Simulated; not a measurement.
# NaH: ε₂ with and without spin–orbit coupling

NaH in the cubic space group Fm3̄m, a = 4.880 Å. Both runs use PBE on 11 × 11 × 11 k-points, for independent particles; one adds spin–orbit coupling. The plot shows ε₂.

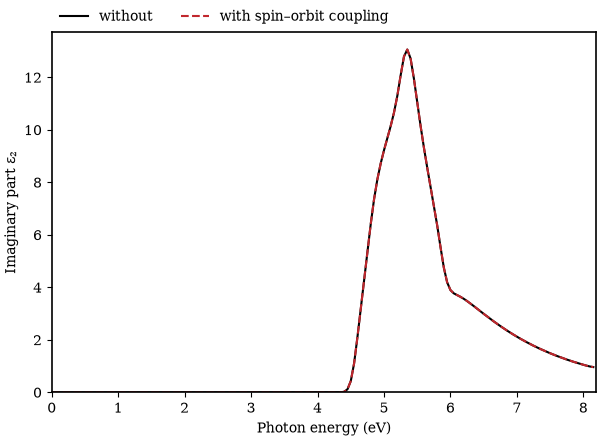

| run | smallest vertical gap (eV) | ε∞ | one peak of ε₂ (eV) |
| --- | --- | --- | --- |
| without | 4.66 | 3.17 | 5.3 |
| with spin–orbit coupling | 4.66 | 3.17 | 5.3 |

The smallest vertical gap changes by less than 0.02 eV. In the range drawn the two curves lie at most 0 % of the tallest peak apart. Small bumps can be left over from the k-mesh. No excitons are included, and in a crystal with so wide a gap they dominate the measured onset. Local fields are left out. The smallest gap of all, 3.71 eV on the mesh, is indirect; the weak absorption that sets in there needs phonons and is missing here. PBE as a rule gives too small a gap.

Unless a measurement is named, the values are calculated.

Wall times of the underlying runs (SCF and optical response, NaH, 2 atoms, k-mesh 8×8×8, cutoff 420 eV, dense mesh 11×11×11), all on 2 threads of Arm Neoverse V1, shared host:

| level | wall time |
| --- | --- |
| PBE | 6.8 s |
| PBE, spin-orbit | 30 s |
